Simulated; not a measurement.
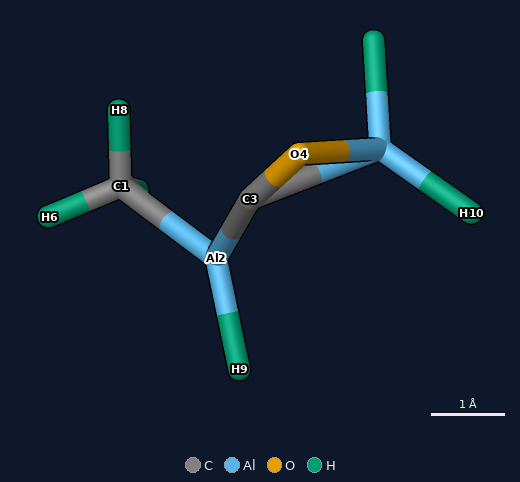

Fig. 1: The input geometry (stick view, seen at a tilt; atoms are numbered from 1 in the order of the input). Sticks mark near contacts.

# Molecular dynamics, with input and output: C₂H₆Al₂O (part 1 of 3)

- system: C₂H₆Al₂O
- method: RKS PBE/def2-SVP

The geometry comes from this level: PBE0-D4/def2-TZVP. Figures and captions count atoms from 1; the log counts them from 0 in places.

What the program printed
```
Functional definition: PBE
  name "PBE"
  cite "Perdew, Burke & Ernzerhof, Phys. Rev. Lett. 77, 3865 (1996) doi:10.1103/PhysRevLett.77.3865"
  parent pbe
  parameter kappa = 0.804
  parameter beta = 0.06672455060314922
  exchange = pbe_x(kappa = kappa, mu = beta*pi^2/3)
  correlation = pbe_c(beta = beta)
1193 factors; their error is unknown
mean field evaluation 1: about -17380.3967 eV, gradient 6.6e1 eV
mean field evaluation 2: about -17354.7370 eV, gradient 1.1e2 eV
mean field evaluation 4: about -17390.9868 eV, gradient 1.6e1 eV
mean field evaluation 8: about -17391.5909 eV, gradient 1.3e-1 eV
mean field evaluation 16: about -17391.5361 eV, gradient 4.1e-4 eV
mean field -17391.53610061 eV, -639.1271632907 hartree, gradient 1.6e-5 eV, S^2 0.000000; 0 other end points of the search recorded, 0 dependent functions left out
the calculation of the forces begins
reference -17391.53614745 eV, -639.1271650120 hartree; 26, 26 occupied and 82, 82 virtual orbitals, 1193 factors
md step     0: t =     0.00 fs  T =   700.0 K  F+E_penalty+E_count = -17391.53610061 eV  E_kin = 0.814338 eV  conserved = -17390.72176261 eV  (28 SCF iters)
these checks for a lower state are left out or cut short: starts, cluster_reference, orbital_swaps, neighbouring_geometries, increment
1193 factors; their error is unknown
mean field -17391.50965064 eV, -639.1261912726 hartree, gradient 1.3e-5 eV, S^2 0.000000; 0 other end points of the search recorded, 0 dependent functions left out
the calculation of the forces begins
reference -17391.50969744 eV, -639.1261929924 hartree; 26, 26 occupied and 82, 82 virtual orbitals, 1193 factors
md step     1: t =     0.50 fs  T =   677.5 K  F+E_penalty+E_count = -17391.50965064 eV  E_kin = 0.788216 eV  conserved = -17390.72143428 eV  (31 SCF iters)
[... from here on the SCF iterations and repeated set-up lines of each step are left out, up to the last step ...]
md step     2: t =     1.00 fs  T =   634.0 K  F+E_penalty+E_count = -17391.45821632 eV  E_kin = 0.737591 eV  conserved = -17390.72062556 eV  (31 SCF iters)
md step     3: t =     1.50 fs  T =   580.1 K  F+E_penalty+E_count = -17391.39449625 eV  E_kin = 0.674861 eV  conserved = -17390.71963498 eV  (31 SCF iters)
md step     4: t =     2.00 fs  T =   528.6 K  F+E_penalty+E_count = -17391.33382818 eV  E_kin = 0.614963 eV  conserved = -17390.71886554 eV  (31 SCF iters)
md step     5: t =     2.50 fs  T =   489.6 K  F+E_penalty+E_count = -17391.28814608 eV  E_kin = 0.569562 eV  conserved = -17390.71858372 eV  (31 SCF iters)
md step     6: t =     3.00 fs  T =   467.0 K  F+E_penalty+E_count = -17391.26199517 eV  E_kin = 0.543233 eV  conserved = -17390.71876248 eV  (31 SCF iters)
md step     7: t =     3.50 fs  T =   458.7 K  F+E_penalty+E_count = -17391.25279173 eV  E_kin = 0.533625 eV  conserved = -17390.71916711 eV  (31 SCF iters)
md step     8: t =     4.00 fs  T =   459.6 K  F+E_penalty+E_count = -17391.25421431 eV  E_kin = 0.534653 eV  conserved = -17390.71956120 eV  (31 SCF iters)
md step     9: t =     4.50 fs  T =   464.1 K  F+E_penalty+E_count = -17391.25979586 eV  E_kin = 0.539962 eV  conserved = -17390.71983426 eV  (31 SCF iters)
md step    10: t =     5.00 fs  T =   468.3 K  F+E_penalty+E_count = -17391.26477790 eV  E_kin = 0.544790 eV  conserved = -17390.71998837 eV  (31 SCF iters)
md step    11: t =     5.50 fs  T =   469.5 K  F+E_penalty+E_count = -17391.26627479 eV  E_kin = 0.546212 eV  conserved = -17390.72006252 eV  (31 SCF iters)
md step    12: t =     6.00 fs  T =   466.5 K  F+E_penalty+E_count = -17391.26277497 eV  E_kin = 0.542696 eV  conserved = -17390.72007936 eV  (31 SCF iters)
md step    13: t =     6.50 fs  T =   458.8 K  F+E_penalty+E_count = -17391.25378801 eV  E_kin = 0.533751 eV  conserved = -17390.72003728 eV  (31 SCF iters)
md step    14: t =     7.00 fs  T =   446.9 K  F+E_penalty+E_count = -17391.23982543 eV  E_kin = 0.519898 eV  conserved = -17390.71992789 eV  (33 SCF iters)
md step    15: t =     7.50 fs  T =   432.1 K  F+E_penalty+E_count = -17391.22246908 eV  E_kin = 0.502707 eV  conserved = -17390.71976173 eV  (32 SCF iters)
md step    16: t =     8.00 fs  T =   416.5 K  F+E_penalty+E_count = -17391.20414050 eV  E_kin = 0.484551 eV  conserved = -17390.71958909 eV  (33 SCF iters)
md step    17: t =     8.50 fs  T =   402.1 K  F+E_penalty+E_count = -17391.18730810 eV  E_kin = 0.467815 eV  conserved = -17390.71949292 eV  (30 SCF iters)
md step    18: t =     9.00 fs  T =   390.0 K  F+E_penalty+E_count = -17391.17324542 eV  E_kin = 0.453692 eV  conserved = -17390.71955341 eV  (32 SCF iters)
md step    19: t =     9.50 fs  T =   379.2 K  F+E_penalty+E_count = -17391.16088536 eV  E_kin = 0.441091 eV  conserved = -17390.71979462 eV  (33 SCF iters)
md step    20: t =    10.00 fs  T =   366.5 K  F+E_penalty+E_count = -17391.14654877 eV  E_kin = 0.426402 eV  conserved = -17390.72014681 eV  (32 SCF iters)
md step    21: t =    10.50 fs  T =   347.8 K  F+E_penalty+E_count = -17391.12509839 eV  E_kin = 0.404651 eV  conserved = -17390.72044765 eV  (32 SCF iters)
md step    22: t =    11.00 fs  T =   319.7 K  F+E_penalty+E_count = -17391.09245378 eV  E_kin = 0.371960 eV  conserved = -17390.72049410 eV  (32 SCF iters)
md step    23: t =    11.50 fs  T =   282.4 K  F+E_penalty+E_count = -17391.04862601 eV  E_kin = 0.328483 eV  conserved = -17390.72014266 eV  (32 SCF iters)
md step    24: t =    12.00 fs  T =   240.9 K  F+E_penalty+E_count = -17390.99972397 eV  E_kin = 0.280294 eV  conserved = -17390.71943022 eV  (32 SCF iters)
md step    25: t =    12.50 fs  T =   205.0 K  F+E_penalty+E_count = -17390.95715642 eV  E_kin = 0.238521 eV  conserved = -17390.71863532 eV  (32 SCF iters)
md step    26: t =    13.00 fs  T =   184.9 K  F+E_penalty+E_count = -17390.93329156 eV  E_kin = 0.215129 eV  conserved = -17390.71816290 eV  (33 SCF iters)
md step    27: t =    13.50 fs  T =   186.6 K  F+E_penalty+E_count = -17390.93540365 eV  E_kin = 0.217133 eV  conserved = -17390.71827112 eV  (33 SCF iters)
md step    28: t =    14.00 fs  T =   208.9 K  F+E_penalty+E_count = -17390.96186443 eV  E_kin = 0.242989 eV  conserved = -17390.71887571 eV  (33 SCF iters)
md step    29: t =    14.50 fs  T =   243.9 K  F+E_penalty+E_count = -17391.00333500 eV  E_kin = 0.283692 eV  conserved = -17390.71964297 eV  (33 SCF iters)
md step    30: t =    15.00 fs  T =   281.5 K  F+E_penalty+E_count = -17391.04769290 eV  E_kin = 0.327438 eV  conserved = -17390.72025478 eV  (33 SCF iters)
md step    31: t =    15.50 fs  T =   313.2 K  F+E_penalty+E_count = -17391.08490368 eV  E_kin = 0.364323 eV  conserved = -17390.72058075 eV  (33 SCF iters)
md step    32: t =    16.00 fs  T =   334.0 K  F+E_penalty+E_count = -17391.10923493 eV  E_kin = 0.388573 eV  conserved = -17390.72066183 eV  (33 SCF iters)
md step    33: t =    16.50 fs  T =   342.4 K  F+E_penalty+E_count = -17391.11890414 eV  E_kin = 0.398307 eV  conserved = -17390.72059724 eV  (33 SCF iters)
md step    34: t =    17.00 fs  T =   338.9 K  F+E_penalty+E_count = -17391.11470138 eV  E_kin = 0.394243 eV  conserved = -17390.72045877 eV  (32 SCF iters)
md step    35: t =    17.50 fs  T =   325.5 K  F+E_penalty+E_count = -17391.09887838 eV  E_kin = 0.378611 eV  conserved = -17390.72026771 eV  (32 SCF iters)
md step    36: t =    18.00 fs  T =   304.9 K  F+E_penalty+E_count = -17391.07472444 eV  E_kin = 0.354709 eV  conserved = -17390.72001545 eV  (29 SCF iters)
md step    37: t =    18.50 fs  T =   281.0 K  F+E_penalty+E_count = -17391.04656656 eV  E_kin = 0.326865 eV  conserved = -17390.71970113 eV  (32 SCF iters)
md step    38: t =    19.00 fs  T =   258.1 K  F+E_penalty+E_count = -17391.01965164 eV  E_kin = 0.300287 eV  conserved = -17390.71936475 eV  (32 SCF iters)
md step    39: t =    19.50 fs  T =   241.0 K  F+E_penalty+E_count = -17390.99944923 eV  E_kin = 0.280358 eV  conserved = -17390.71909140 eV  (32 SCF iters)
md step    40: t =    20.00 fs  T =   233.2 K  F+E_penalty+E_count = -17390.99031301 eV  E_kin = 0.271327 eV  conserved = -17390.71898632 eV  (32 SCF iters)
md step    41: t =    20.50 fs  T =   236.2 K  F+E_penalty+E_count = -17390.99393856 eV  E_kin = 0.274822 eV  conserved = -17390.71911606 eV  (32 SCF iters)
md step    42: t =    21.00 fs  T =   248.4 K  F+E_penalty+E_count = -17391.00846003 eV  E_kin = 0.289008 eV  conserved = -17390.71945217 eV  (32 SCF iters)
md step    43: t =    21.50 fs  T =   265.7 K  F+E_penalty+E_count = -17391.02899185 eV  E_kin = 0.309140 eV  conserved = -17390.71985157 eV  (32 SCF iters)
md step    44: t =    22.00 fs  T =   283.5 K  F+E_penalty+E_count = -17391.04987642 eV  E_kin = 0.329782 eV  conserved = -17390.72009484 eV  (31 SCF iters)
md step    45: t =    22.50 fs  T =   299.1 K  F+E_penalty+E_count = -17391.06795851 eV  E_kin = 0.347956 eV  conserved = -17390.72000262 eV  (31 SCF iters)
md step    46: t =    23.00 fs  T =   314.2 K  F+E_penalty+E_count = -17391.08509784 eV  E_kin = 0.365505 eV  conserved = -17390.71959300 eV  (31 SCF iters)
md step    47: t =    23.50 fs  T =   334.0 K  F+E_penalty+E_count = -17391.10766271 eV  E_kin = 0.388511 eV  conserved = -17390.71915124 eV  (32 SCF iters)
md step    48: t =    24.00 fs  T =   363.7 K  F+E_penalty+E_count = -17391.14216420 eV  E_kin = 0.423093 eV  conserved = -17390.71907070 eV  (32 SCF iters)
md step    49: t =    24.50 fs  T =   404.0 K  F+E_penalty+E_count = -17391.18949440 eV  E_kin = 0.469967 eV  conserved = -17390.71952719 eV  (31 SCF iters)
these checks for a lower state are left out or cut short: starts, cluster_reference, orbital_swaps, neighbouring_geometries, increment
1193 factors; their error is unknown
mean field -17391.24240820 eV, -639.1163702938 hartree, gradient 1.3e-5 eV, S^2 0.000000; 0 other end points of the search recorded, 0 dependent functions left out
the calculation of the forces begins
reference -17391.24245509 eV, -639.1163720171 hartree; 26, 26 occupied and 82, 82 virtual orbitals, 1193 factors
1193 factors; their error is unknown
mean field evaluation 416: about -17387.5717 eV, gradient 3.9e1 eV
mean field -17391.24240820 eV, -639.1163702938 hartree, gradient 1.3e-5 eV, S^2 0.000000; 1 other end points of the search recorded, 0 dependent functions left out
the calculation of the forces begins
reference -17391.24245509 eV, -639.1163720171 hartree; 26, 26 occupied and 82, 82 virtual orbitals, 1193 factors
md step    50: t =    25.00 fs  T =   448.8 K  F+E_penalty+E_count = -17391.24240820 eV  E_kin = 0.522097 eV  conserved = -17390.72031088 eV  (29 SCF iters)
```

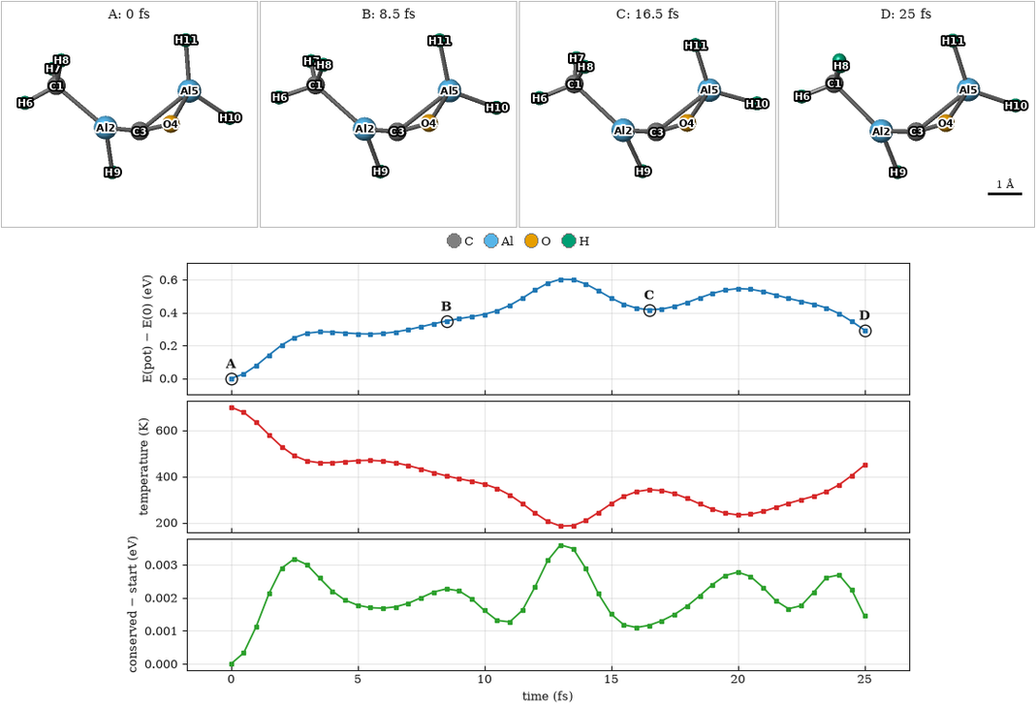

Fig. 2: Frames of the molecular dynamics (ball-and-stick, seen at a tilt) above the curves, on which the letters mark them. The trajectory kept here has 51 frames over 25 fs. The temperature starts at 700 K, ranges from 185 to 700 K and averages 288 K over the second half. The potential energy ends 0.294 eV above its first value. The conserved quantity stays within 0.0036 eV. After an unweighted best fit of the last frame on the first, the root-mean-square displacement is 0.22 Å.

```
Total energy: -17391.24245509 eV, -639.1163720171 hartree
Atom 0 at    -2.014219    -0.211594     0.024744 Å, force     2.318397     1.125660    -0.875467 eV/Å
Atom 1 at    -0.221597    -0.887992     0.654053 Å, force    -0.116712     0.561575    -0.599369 eV/Å
Atom 2 at     0.935830     0.609572     1.067175 Å, force     0.377384    -0.185954    -0.397014 eV/Å
Atom 3 at     1.770240     1.486245     0.917271 Å, force     0.214804     0.114907     0.228128 eV/Å
Atom 4 at     1.893647     0.478580    -0.943823 Å, force    -1.259298     0.721500     0.008129 eV/Å
Atom 5 at    -2.806253    -0.481474     0.664005 Å, force    -1.571839    -0.467888     1.222375 eV/Å
Atom 6 at    -2.188150    -0.610714    -0.991936 Å, force    -0.110757     0.110764    -0.078391 eV/Å
Atom 7 at    -1.901799     0.926327    -0.010920 Å, force    -0.259971    -1.045652    -0.083709 eV/Å
Atom 8 at     0.561897    -2.175117     1.107958 Å, force    -0.094958    -0.331853     0.226989 eV/Å
Atom 9 at     3.325915    -0.128139    -1.293149 Å, force    -0.025387    -0.010463     0.232195 eV/Å
Atom 10 at     1.022118     1.671412    -1.709380 Å, force     0.528336    -0.592595     0.116133 eV/Å
Dipole moment:    -0.225679    -0.177168     0.028778 e Å
```

Trajectory as extended XYZ (Å, eV, eV/Å), 51 frames, from step=0 to step=50
```
11
Properties=species:S:1:pos:R:3:forces:R:3 step=0 time_fs=0.0 energy=-17391.53610 temperature=700.0
C    -2.0217   -0.2909    0.0741    0.2675  -0.0680   0.0864
Al   -0.2111   -0.8294    0.5630    0.1042  -0.0170  -0.1451
C     0.9558    0.6331    1.0544   -0.9553  -0.8059   0.3606
O     1.8353    1.4450    0.8979    1.0464   1.1625   0.1645
Al    1.8524    0.4959   -0.8778   -0.1016  -0.3029  -0.3457
H    -2.7072   -0.4212    0.9157   -0.3361  -0.0687   0.4317
H    -2.3934   -0.9028   -0.7524   -0.1699  -0.3145  -0.4167
H    -2.0621    0.7540   -0.2405   -0.0251   0.5247  -0.1574
H     0.3440   -2.1608    1.2096    0.0716  -0.1696   0.0996
H     3.2034   -0.3146   -0.9113    0.1755  -0.0916   0.0260
H     1.2700    1.5348   -1.9121   -0.0772   0.1511  -0.1041
11
Properties=species:S:1:pos:R:3:forces:R:3 step=1 time_fs=0.5 energy=-17391.50965 temperature=677.5
C    -2.0222   -0.2920    0.0741    0.6256   0.4214  -0.5392
Al   -0.2100   -0.8297    0.5661   -0.0512   0.1730  -0.2866
C     0.9539    0.6325    1.0560   -0.9791  -0.8503   0.3261
O     1.8320    1.4437    0.8965    1.1294   1.2346   0.1810
Al    1.8551    0.4947   -0.8784   -0.4395  -0.0169  -0.4607
H    -2.7094   -0.4142    0.8919   -0.7351  -0.1486   0.9716
H    -2.4038   -0.8891   -0.7594   -0.1120  -0.3014  -0.4233
H    -2.0538    0.7682   -0.2365    0.0033   0.1109  -0.0484
H     0.3503   -2.1450    1.1924    0.1658  -0.4086   0.2202
H     3.1939   -0.2997   -0.9326    0.3951  -0.2248   0.0359
H     1.2582    1.5509   -1.9109   -0.0022   0.0108   0.0233
11
Properties=species:S:1:pos:R:3:forces:R:3 step=2 time_fs=1.0 energy=-17391.45822 temperature=634.0
C    -2.0226   -0.2929    0.0741    0.9455   0.8452  -1.1319
Al   -0.2090   -0.8300    0.5692   -0.2132   0.3624  -0.4237
C     0.9519    0.6317    1.0577   -0.9710  -0.8652   0.2861
O     1.8288    1.4426    0.8950    1.1829   1.2783   0.2004
Al    1.8578    0.4935   -0.8791   -0.7732   0.2620  -0.5559
H    -2.7133   -0.4075    0.8703   -1.1041  -0.2134   1.4475
H    -2.4144   -0.8762   -0.7675   -0.0359  -0.2606  -0.3885
H    -2.0456    0.7827   -0.2325    0.0220  -0.2814   0.0496
H     0.3571   -2.1301    1.1758    0.2640  -0.6488   0.3367
H     3.1853   -0.2854   -0.9538    0.6128  -0.3548   0.0393
H     1.2465    1.5670   -1.9097    0.0703  -0.1239   0.1403
11
Properties=species:S:1:pos:R:3:forces:R:3 step=3 time_fs=1.5 energy=-17391.39450 temperature=580.1
C    -2.0228   -0.2936    0.0738    1.1611   1.1735  -1.6050
Al   -0.2080   -0.8303    0.5723   -0.3756   0.5385  -0.5502
C     0.9496    0.6307    1.0595   -0.9305  -0.8499   0.2405
O     1.8259    1.4417    0.8936    1.2061   1.2929   0.2230
Al    1.8603    0.4922   -0.8799   -1.0879   0.5227  -0.6290
H    -2.7199   -0.4013    0.8523   -1.3744  -0.2542   1.7844
H    -2.4251   -0.8639   -0.7766    0.0548  -0.2000  -0.3171
H    -2.0372    0.7965   -0.2285    0.0313  -0.6227   0.1296
H     0.3645   -2.1169    1.1600    0.3605  -0.8774   0.4431
H     3.1782   -0.2720   -0.9749    0.8163  -0.4743   0.0368
H     1.2348    1.5828   -1.9081    0.1383  -0.2491   0.2439
11
Properties=species:S:1:pos:R:3:forces:R:3 step=4 time_fs=2.0 energy=-17391.33383 temperature=528.6
C    -2.0227   -0.2942    0.0732    1.2122   1.3937  -1.8879
Al   -0.2070   -0.8305    0.5754   -0.5306   0.6864  -0.6597
C     0.9472    0.6295    1.0613   -0.8582  -0.8049   0.1897
O     1.8231    1.4410    0.8923    1.1993   1.2786   0.2488
Al    1.8628    0.4911   -0.8807   -1.3682   0.7550  -0.6802
H    -2.7298   -0.3958    0.8385   -1.4825  -0.2663   1.9231
H    -2.4357   -0.8520   -0.7864    0.1549  -0.1284  -0.2179
H    -2.0289    0.8088   -0.2241    0.0327  -0.8965   0.1887
H     0.3727   -2.1057    1.1452    0.4485  -1.0794   0.5330
H     3.1730   -0.2596   -0.9959    0.9919  -0.5759   0.0300
H     1.2236    1.5980   -1.9060    0.2001  -0.3624   0.3324
11
Properties=species:S:1:pos:R:3:forces:R:3 step=5 time_fs=2.5 energy=-17391.28815 temperature=489.6
C    -2.0224   -0.2944    0.0723    1.0688   1.5087  -1.9495
Al   -0.2060   -0.8306    0.5784   -0.6699   0.7912  -0.7464
C     0.9446    0.6282    1.0631   -0.7559  -0.7319   0.1340
O     1.8205    1.4404    0.8909    1.1639   1.2370   0.2779
Al    1.8651    0.4899   -0.8816   -1.5994   0.9498  -0.7115
H    -2.7432   -0.3909    0.8293   -1.3949  -0.2511   1.8433
H    -2.4459   -0.8405   -0.7967    0.2581  -0.0546  -0.1013
H    -2.0204    0.8190   -0.2193    0.0279  -1.0949   0.2265
H     0.3820   -2.0971    1.1318    0.5204  -1.2397   0.6005
H     3.1702   -0.2487   -1.0168    1.1262  -0.6523   0.0213
H     1.2128    1.6124   -1.9031    0.2547  -0.4622   0.4052
11
Properties=species:S:1:pos:R:3:forces:R:3 step=6 time_fs=3.0 energy=-17391.26200 temperature=467.0
C    -2.0219   -0.2943    0.0709    0.7452   1.5311  -1.8076
Al   -0.2051   -0.8307    0.5813   -0.7859   0.8399  -0.8061
C     0.9418    0.6268    1.0650   -0.6267  -0.6333   0.0745
O     1.8181    1.4401    0.8897    1.1024   1.1702   0.3099
Al    1.8673    0.4889   -0.8825   -1.7693   1.1006  -0.7266
H    -2.7600   -0.3866    0.8245   -1.1216  -0.2156   1.5724
H    -2.4554   -0.8291   -0.8072    0.3584   0.0138   0.0219
H    -2.0118    0.8266   -0.2139    0.0188  -1.2160   0.2443
H     0.3926   -2.0914    1.1197    0.5690  -1.3449   0.6413
H     3.1702   -0.2393   -1.0377    1.2079  -0.6980   0.0140
H     1.2026    1.6256   -1.8992    0.3016  -0.5477   0.4621
11
Properties=species:S:1:pos:R:3:forces:R:3 step=7 time_fs=3.5 energy=-17391.25279 temperature=458.7
C    -2.0212   -0.2940    0.0692    0.2947   1.4773  -1.5167
Al   -0.2043   -0.8307    0.5842   -0.8726   0.8238  -0.8368
C     0.9389    0.6252    1.0669   -0.4743  -0.5127   0.0120
O     1.8158    1.4399    0.8884    1.0182   1.0814   0.3445
Al    1.8694    0.4880   -0.8835   -1.8700   1.2036  -0.7296
H    -2.7795   -0.3828    0.8234   -0.7121  -0.1698   1.1733
H    -2.4642   -0.8177   -0.8177    0.4504   0.0710   0.1415
H    -2.0032    0.8312   -0.2079    0.0071  -1.2604   0.2438
H     0.4045   -2.0890    1.1092    0.5886  -1.3858   0.6532
H     3.1730   -0.2316   -1.0585    1.2298  -0.7101   0.0111
H     1.1931    1.6376   -1.8942    0.3403  -0.6184   0.5036
```

The run behind this (11 atoms in its input) took 49 s on 4 threads of Arm Neoverse V2. Command: `dft run in.yaml --threads 4 --pin off --events-out ev --progress --plain --max-ram 10444MiB`. The host was shared, so the time is rough. The program was a development build.
